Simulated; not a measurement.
# Atoms in ZrS₂

ZrS₂ (space group P3̄m1, No. 164); a = 3.648 Å and c = 5.823 Å. Cell and atoms were relaxed with PBE with D4 dispersion.

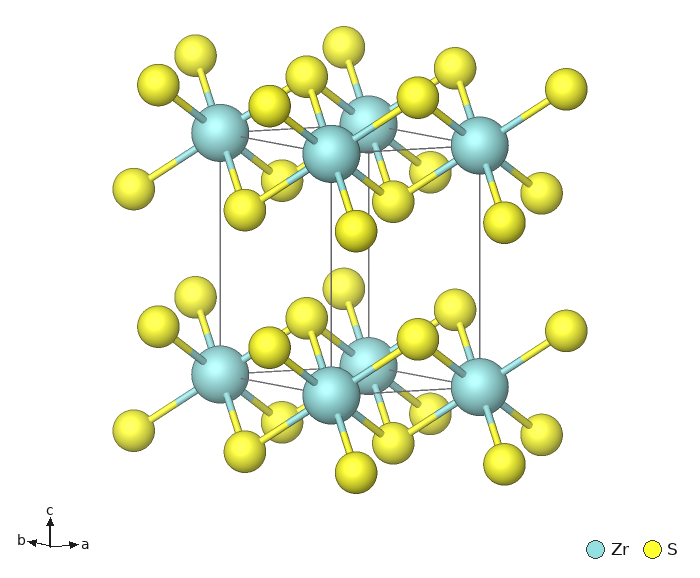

The frame is the conventional cell. Atoms beyond the cell are drawn where they complete the neighbours of those inside.

Around each Zr lie six S, at the corners of an octahedron, 2.56 Å away. The ZrS₆ octahedra share edges with one another. Each S is bound to three Zr. The bonds drawn link the atoms into layers; none run from one layer to the next.

The conventional cell holds 1 formula unit in 67.1 Å³, which makes a density of 3.84 g/cm³.

Run time: 13 s on 4 threads of Arm Neoverse N1, shared host (cell relaxation, PBE+D4, ZrS2, 3 atoms, k-mesh 9×9×4, cutoff 420 eV).
